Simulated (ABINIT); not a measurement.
# A GW chain in ABINIT: AlAs (F-43m)

Aim: the G0W0 gap of AlAs (F-43m) on LDA, step by step.

Main program and level: ABINIT 10.8.3; LDA and many-body steps on it, plane waves.

**Experimental background.**

- Gap 3.018 eV: lowest direct gap at Gamma; earlier measurement quoted from literature, technique not stated; 300 K; bulk crystal (pure AlAs, literature value used as model input) (quoted in “Simultaneous Measurement of Mid-Infrared Refractive Indices in Thin-Film Heterostructures: Methodology and Results for GaAs/AlGaAs”, 2023, arxiv:2301.08293).

### Step 1. The starting structure

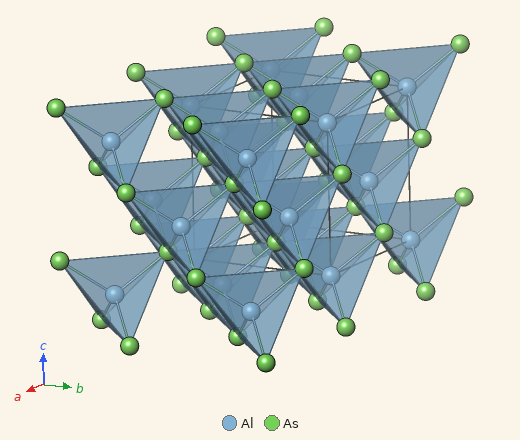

The starting structure, seen slightly off an axis (aluminium light blue, arsenic green). 2×1×1 cells are drawn. This picture shows the conventional cell, with its axes. Some periodic images of atoms are drawn too.

Structure file:

```cif
data_structure
_symmetry_space_group_name_H-M 'P 1'
_symmetry_Int_Tables_number 1
_cell_length_a 4.0028
_cell_length_b 4.0028
_cell_length_c 4.0028
_cell_angle_alpha 60.000
_cell_angle_beta 60.000
_cell_angle_gamma 60.000
_cell_volume 45.35
loop_
_atom_site_label
_atom_site_type_symbol
_atom_site_fract_x
_atom_site_fract_y
_atom_site_fract_z
_atom_site_occupancy
Al1 Al 0.00000 0.00000 0.00000 1
As2 As 0.25000 0.25000 0.25000 1
```

The cell and positions come from the Crystallography Open Database and are kept as given unless a step says otherwise.

### Step 2. Ground state

This step: ABINIT 10.8.3; DFT, LDA, plane waves, norm-conserving pseudopotentials.

The ground-state density comes first.

File run.abi:

```
acell 3*1.0 Angstrom
rprim 
  0.000000000000 2.830400000000 2.830400000000
  2.830400000000 0.000000000000 2.830400000000
  2.830400000000 2.830400000000 -0.000000000000
ntypat 2
znucl 13 33
natom 2
typat 1 2
xred 
  0.000000000000 0.000000000000 0.000000000000
  0.250000000000 0.250000000000 0.250000000000
pp_dirpath "pseudos"
pseudos "Al.upf, As.upf"
ecut 44
ngkpt 6 6 6
nshiftk 1
shiftk 0 0 0
kptopt 1
chksymbreak 0
nband 18
occopt 1
tolvrs 1e-10
nstep 60
prtwf 0
indata_prefix "in"
outdata_prefix "out"
tmpdata_prefix "tmp"
```

On the command line:

```sh
> OMP_NUM_THREADS=1 mpirun -n 4 abinit run.abi > log
```

Numbers of over 12 decimals in the logs are rounded to 6 here.

The program printed:

```text
.Version 10.8.3 of ABINIT. v10.8.2 released Aug 2026.

 Symmetries : space group F-4 3 m (#216); Bravais cF (face-center cubic)
================================================================================
 Values of the parameters that define the memory need of the present run
     intxc =       0    ionmov =       0      iscf =       7    lmnmax =       6
     lnmax =       6     mgfft =      48  mpssoang =       3    mqgrid =    3001
     natom =       2  nloc_mem =       1    nspden =       1   nspinor =       1
    nsppol =       1      nsym =      24    n1xccc =    2501    ntypat =       2
    occopt =       1   xclevel =       1
-    mband =          18        mffmem =           1         mkmem =           4
       mpw =        4285          nfft =      110592          nkpt =          16
================================================================================
  Rough estimation (10% accuracy) of disk space for files :
================================================================================

--------------------------------------------------------------------------------
------------- Echo of variables that govern the present computation ------------
--------------------------------------------------------------------------------
 -outvars: echo values of preprocessed input variables --------
            acell      1.8897261259E+00  1.8897261259E+00  1.8897261259E+00 Bohr

      chksymbreak           0
             ecut      4.40000000E+01 Hartree
-          fftalg         312

              ixc       -1012
              kpt      0.00000000E+00  0.00000000E+00  0.00000000E+00
                       1.66666667E-01  0.00000000E+00  0.00000000E+00
                       3.33333333E-01  0.00000000E+00  0.00000000E+00
                       5.00000000E-01  0.00000000E+00  0.00000000E+00
                       1.66666667E-01  1.66666667E-01  0.00000000E+00
                       3.33333333E-01  1.66666667E-01  0.00000000E+00
                       5.00000000E-01  1.66666667E-01  0.00000000E+00
                      -3.33333333E-01  1.66666667E-01  0.00000000E+00
                      -1.66666667E-01  1.66666667E-01  0.00000000E+00
   [... 5 further rows ...]
                      -3.33333333E-01  3.33333333E-01  1.66666667E-01
                      -3.33333333E-01  5.00000000E-01  1.66666667E-01
         kptrlatt        6    0    0      0    6    0      0    0    6
          kptrlen      4.53850618E+01
P           mkmem           4
            natom           2
            nband          18
            ngfft          48      48      48
             nkpt          16
            nstep          60
             nsym          24
           ntypat           2
              occ      2.000000  2.000000  2.000000  2.000000  2.000000  2.000000
                       2.000000  2.000000  2.000000  2.000000  2.000000  2.000000
                       2.000000  0.000000  0.000000  0.000000  0.000000  0.000000
            prtwf           0
            rprim      0.0000000000E+00  2.8304000000E+00  2.8304000000E+00
[...]
spgroup         216

           tolvrs      1.00000000E-10

             xred      0.0000000000E+00  0.0000000000E+00  0.0000000000E+00
[...]
znucl       13.00000   33.00000

================================================================================

 chkinp: Checking input parameters for consistency.

================================================================================
== DATASET  1 ==================================================================
-   mpi_nproc: 4, omp_nthreads: 1 (-1 if OMP is not activated)

--- !DatasetInfo
iteration_state: {dtset: 1, }
dimensions: {natom: 2, nkpt: 16, mband: 18, nsppol: 1, nspinor: 1, nspden: 1, mpw: 4285, }
cutoff_energies: {ecut:  44.0, pawecutdg:  -1.0, }
electrons: {nelect:   2.60000000E+01, charge:   0.00000000E+00, occopt:   1.00000000E+00, tsmear:   1.00000000E-02, }

 Real(R)+Recip(G) space primitive vectors, cartesian coordinates (Bohr,Bohr^-1):
 R(1)=  0.0000000  5.3486808  5.3486808  G(1)= -0.0934810  0.0934810  0.0934810
 R(2)=  5.3486808  0.0000000  5.3486808  G(2)=  0.0934810 -0.0934810  0.0934810
 R(3)=  5.3486808  5.3486808  0.0000000  G(3)=  0.0934810  0.0934810 -0.0934810
 Unit cell volume ucvol=  3.0603426E+02 bohr^3
 Angles (23,13,12)=  6.00000000E+01  6.00000000E+01  6.00000000E+01 degrees

 getcut: wavevector=  0.0000  0.0000  0.0000  ngfft=  48  48  48
         ecut(hartree)=     44.000   => boxcut(ratio)=   2.12514

--- Pseudopotential description ------------------------------------------------
- Al Generated using ONCVPSP code by D. R. Hamann
- 13.00000   3.00000  180309                  znucl, zion, pspdat
12 -1012 2 -1 1854                            pspcod,pspxc,lmax,lloc,mmax
     nproj     2     2     2
  pspatm : epsatm=    0.57439143
         --- l  ekb(1:nproj) -->
[...]
pspatm: atomic psp has been read  and splines computed

- As Generated using ONCVPSP code by D. R. Hamann
- 33.00000  23.00000  180309                  znucl, zion, pspdat
12 -1012 2 -1 1326                            pspcod,pspxc,lmax,lloc,mmax
     nproj     2     2     2
  pspatm : epsatm=   24.70505022
         --- l  ekb(1:nproj) -->
[...]
2  -10.058836   -4.332574
 pspatm: atomic psp has been read  and splines computed

   6.57265483E+02                                ecore*ucvol(ha*bohr**3)
--------------------------------------------------------------------------------

_setup2: Arith. and geom. avg. npw (full set) are    4268.069    4268.053

================================================================================

--- !BeginCycle
iteration_state: {dtset: 1, }
solver: {iscf: 7, nstep: 60, nline: 4, wfoptalg: 0, }
tolerances: {tolvrs: 1.00E-10, }

     iter   Etot(hartree)      deltaE(h)  residm     vres2
 ETOT  1  -308.97401922253    -3.090E+02 1.379E+00 9.302E+01
 ETOT  2  -310.65587718168    -1.682E+00 1.557E-01 4.638E+02
 ETOT  3  -310.70005741235    -4.418E-02 1.391E-02 1.215E+02
 ETOT  4  -310.71410550740    -1.405E-02 2.897E-03 1.654E+00
 ETOT  5  -310.71425700097    -1.515E-04 7.165E-04 1.626E-02
 ETOT  6  -310.71425895939    -1.958E-06 5.685E-04 1.102E-03
 ETOT  7  -310.71425906983    -1.104E-07 8.510E-04 1.619E-05
 ETOT  8  -310.71425907036    -5.335E-10 3.933E-05 6.044E-06
 ETOT  9  -310.71425907089    -5.319E-10 2.504E-05 8.639E-07
 ETOT 10  -310.71425907105    -1.569E-10 2.385E-05 3.343E-10
 ETOT 11  -310.71425907101     3.729E-11 1.483E-05 2.583E-12

 At SCF step   11       vres2   =  2.58E-12 < tolvrs=  1.00E-10 =>converged.

 Cartesian components of stress tensor (hartree/bohr^3)
  sigma(1 1)=  3.03466761E-04  sigma(3 2)=  0.00000000E+00
  sigma(2 2)=  3.03466761E-04  sigma(3 1)=  0.00000000E+00
  sigma(3 3)=  3.03466761E-04  sigma(2 1)=  0.00000000E+00

--- !ResultsGS
iteration_state: {dtset: 1, }
comment   : Summary of ground state results
lattice_vectors:
- [  0.0000000,   5.3486808,   5.3486808, ]
- [  5.3486808,   0.0000000,   5.3486808, ]
- [  5.3486808,   5.3486808,  -0.0000000, ]
lattice_lengths: [   7.56418,    7.56418,    7.56418, ]
lattice_angles: [ 60.000,  60.000,  60.000, ] # degrees, (23, 13, 12)
lattice_volume:   3.0603426E+02
convergence: {deltae:  3.729E-11, res2:  2.583E-12, residm:  1.483E-05, diffor: null, }
etotal    :  -3.10714259E+02
entropy   :   0.00000000E+00
fermie    :   1.65555703E-01
cartesian_stress_tensor: # hartree/bohr^3
- [  3.03466761E-04,   0.00000000E+00,   0.00000000E+00, ]
- [  0.00000000E+00,   3.03466761E-04,   0.00000000E+00, ]
- [  0.00000000E+00,   0.00000000E+00,   3.03466761E-04, ]
pressure_GPa:  -8.9283E+00
xred      :
- [  0.0000E+00,   0.0000E+00,   0.0000E+00, Al]
- [  2.5000E-01,   2.5000E-01,   2.5000E-01, As]
cartesian_forces: # hartree/bohr
- [ -2.35979205E-30,   3.93298675E-30,   7.86597349E-31, ]
- [  2.35979205E-30,  -3.93298675E-30,  -7.86597349E-31, ]
force_length_stats: {min:   4.65357268E-30, max:   4.65357268E-30, mean:   4.65357268E-30, }

 Integrated electronic density in atomic spheres:
 ------------------------------------------------
 Atom  Sphere_radius  Integrated_density
    1        2.00000          0.90663677
    2        2.00000         20.44856946
================================================================================

 ----iterations are completed or convergence reached----

 Mean square residual over all n,k,spin=   60.896E-09; max=  14.833E-06
 reduced coordinates (array xred) for    2 atoms
       0.000000000000      0.000000000000      0.000000000000
       0.250000000000      0.250000000000      0.250000000000
 rms dE/dt=  2.2787E-29; max dE/dt=  5.0487E-29; dE/dt below (all hartree)
    1       0.000000000000      0.000000000000      0.000000000000
    2       0.000000000000     -0.000000000000      0.000000000000

 cartesian coordinates (angstrom) at end:
    1      0.000000     0.000000     0.000000
    2      1.415200     1.415200     1.415200

 cartesian forces (hartree/bohr) at end:
    1     -0.000000     0.000000     0.000000
    2      0.000000    -0.000000    -0.000000
 frms,max,avg= 2.6867414E-30 3.9329867E-30   0.000E+00  0.000E+00  0.000E+00 h/b

 cartesian forces (eV/Angstrom) at end:
    1     -0.000000     0.000000     0.000000
    2      0.000000    -0.000000    -0.000000
 frms,max,avg= 1.3815780E-28 2.0224231E-28   0.000E+00  0.000E+00  0.000E+00 e/A
 length scales=  1.889726125908  1.889726125908  1.889726125908 bohr
              =  1.000000000000  1.000000000000  1.000000000000 angstroms
 prteigrs : about to open file out_EIG
 Fermi (or HOMO) energy (hartree) =   0.16556   Average Vxc (hartree)=  -0.35174
 Eigenvalues (hartree) for nkpt=  16  k points:
 kpt#   1, nband= 18, wtk=  0.00463, kpt=  0.0000  0.0000  0.0000 (reduced coord)
  -6.56497   -4.50276   -4.50276   -4.50276   -1.10324   -1.10324   -1.10324   -1.10277
  -1.10277   -0.27255    0.16556    0.16556    0.16556    0.23293    0.32201    0.32201
   0.32201    0.48256
 prteigrs : prtvol=0 or 1, do not print more k-points.

--- !EnergyTerms
iteration_state     : {dtset: 1, }
comment             : Components of total free energy in Hartree
kinetic             :  1.36843639517968E+02
hartree             :  1.42441538599843E+02
xc                  : -3.20908748930838E+01
Ewald energy        : -1.20465356001332E+02
psp_core            :  2.14768597445819E+00
local_psp           : -3.63838888568851E+02
non_local_psp       : -7.57520037000167E+01
total_energy        : -3.10714259071014E+02
total_energy_eV     : -8.45496571571518E+03
band_energy         : -5.12319864911792E+01

 Cartesian components of stress tensor (hartree/bohr^3)
  sigma(1 1)=  3.03466761E-04  sigma(3 2)=  0.00000000E+00
  sigma(2 2)=  3.03466761E-04  sigma(3 1)=  0.00000000E+00
  sigma(3 3)=  3.03466761E-04  sigma(2 1)=  0.00000000E+00

-Cartesian components of stress tensor (GPa)         [Pressure= -8.9283E+00 GPa]
- sigma(1 1)=  8.92830037E+00  sigma(3 2)=  0.00000000E+00
- sigma(2 2)=  8.92830037E+00  sigma(3 1)=  0.00000000E+00
- sigma(3 3)=  8.92830037E+00  sigma(2 1)=  0.00000000E+00

== END DATASET(S) ==============================================================
================================================================================

 -outvars: echo values of variables after computation  --------
           etotal     -3.1071425907E+02
            nband          18
             nkpt          16
          spgroup         216
 [... the other variables as echoed above ...]

 Calculation completed.
```

Wall time 14 s (4 MPI ranks of Arm Neoverse V1, shared host); peak memory 0.34 GiB; 57 s of CPU time.

Numbers from this step:

```yaml
total_energy: -8454.9657 eV
gap: 1.346 eV
k_of_the_valence_top: 0, 0, 0
k_of_the_conduction_bottom: 0.5, 0.5, 0
least_direct_gap: 1.833 eV
pressure: -8.928 GPa
```

The gap is indirect, with the least direct gap 0.49 eV higher.

The cutoff was set for levels, not for stress, so the pressure can be off by some GPa.

[end of part 1 of 3]

[Paths, hosts, dates, memory and timing lines, banners, echoed tables and standing remarks are left out of the program output.]

[Logs are printed without paths, hosts, clocks, repeated set-up lines and the standing remarks that a program may print on its own settings, such as how far it seeks lower states.]

[Runs of the session that timed out or met a known fault of the program may be left out.]

[Hosts, paths, dates, database ids (printed as entryN), source tags and the programs' standing remarks are cut or masked in the printed files.]

[G0W0 gaps are taken among the corrected bands and points alone; a level outside them can change the order at an edge.]

[Where the unnamed code stands beside ABINIT at settings called matched, ABINIT's density can come from a denser mesh and the files from another edition; pairs whose starting gaps differed by over 0.03 eV were left out, so agreement reads better than it is.]
